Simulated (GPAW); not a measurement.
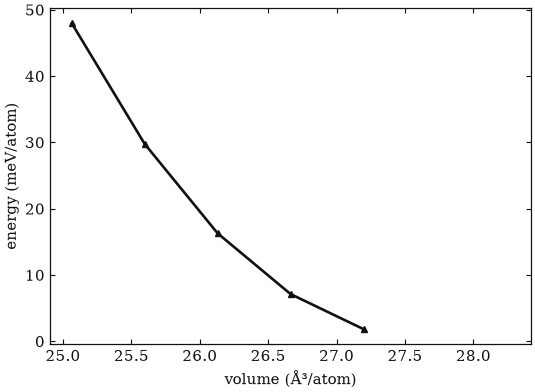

Plotted: energy against volume for PbS, space group Cmcm (No. 63).

Cell as given: a = 6.342 Å, b = 6.342 Å, c = 4.279 Å, α = 90.00°, β = 90.00°, γ = 141.71°; 4 atoms.

Method: PAW DFT in plane waves, on a grid or in atomic orbitals, no spin polarisation; energies at scaled volumes of the given cell, shape and fractions fixed, counted from the fit's minimum, third-order Birch-Murnaghan fit (GPAW 26.7.0). Level: BEEF-vdW.

k mesh 4×4×4; occupations Fermi–Dirac; smearing width 0.05 eV; potentials GPAW PAW data sets (gpaw data 1.2.1); wave cutoff 600 eV; program settings basis pw.

The points at volume 27.73 Å³/atom and 28.26 Å³/atom are left out of the plot. What values does the calculation give there?

```csv
volume (Å³/atom),energy (meV/atom)
27.73,0.04
28.26,1.29
```

Keep in mind: coarse k mesh; spin-orbit coupling left out, heavy elements; shape and atomic fractions are frozen while scaling, which makes layered, chain and framework solids too stiff.

Cost: the BEEF-vdW equation of state behind this (4 atoms in its input) took 8.6 min of wall time on one thread of Arm Neoverse V1. The host was shared with other jobs.
